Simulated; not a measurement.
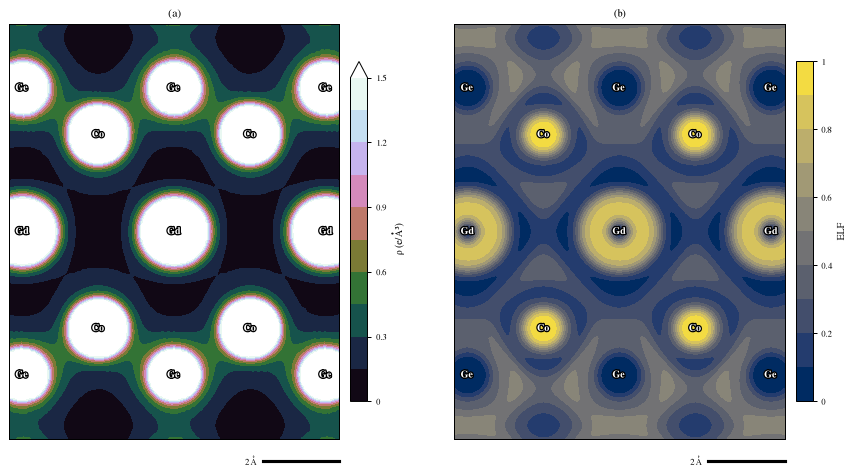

Figure. GdCo$_{2}$Ge$_{2}$. (a) valence charge density (pseudo); (b) electron localisation function on the (100) plane of the conventional cell.

Space group I4/mmm; a structure from a database of computed crystals, not necessarily the ambient phase; computed pressure about −3 GPa in this cell; spin-polarised.

Computed with an electronic-structure code, Kohn-Sham DFT of a periodic cell, PBEsol, built-in PAW.

The density is the valence pseudo-density of a PAW calculation; it isn't the true density close to the nuclei.

> What does the map show?

- The plane passes through Gd, Ge and Co nuclei.
- Co–Ge (2.32 Å): the density is about 0.49 e/Å³ at the midpoint; the ELF is about 0.35 at the midpoint.
- Gd–Co (3.20 Å): ρ is about 0.15 e/Å³ halfway; the ELF is about 0.15 at the midpoint: no localised pair shows between them.
- Between the atoms the lowest density in this plane is 0.08 e/Å³.
- The features right at Gd and Co lie inside the PAW spheres, where the map follows smoothed inner orbitals and isn't to be read closely.

Cost: a run of the PBEsol single point behind this (5 atoms in its input) took 56 s on one thread of Intel Xeon at 2.3 GHz, with a peak memory of 0.81 GiB. The host was shared, so the time is rough. The program was a development build.
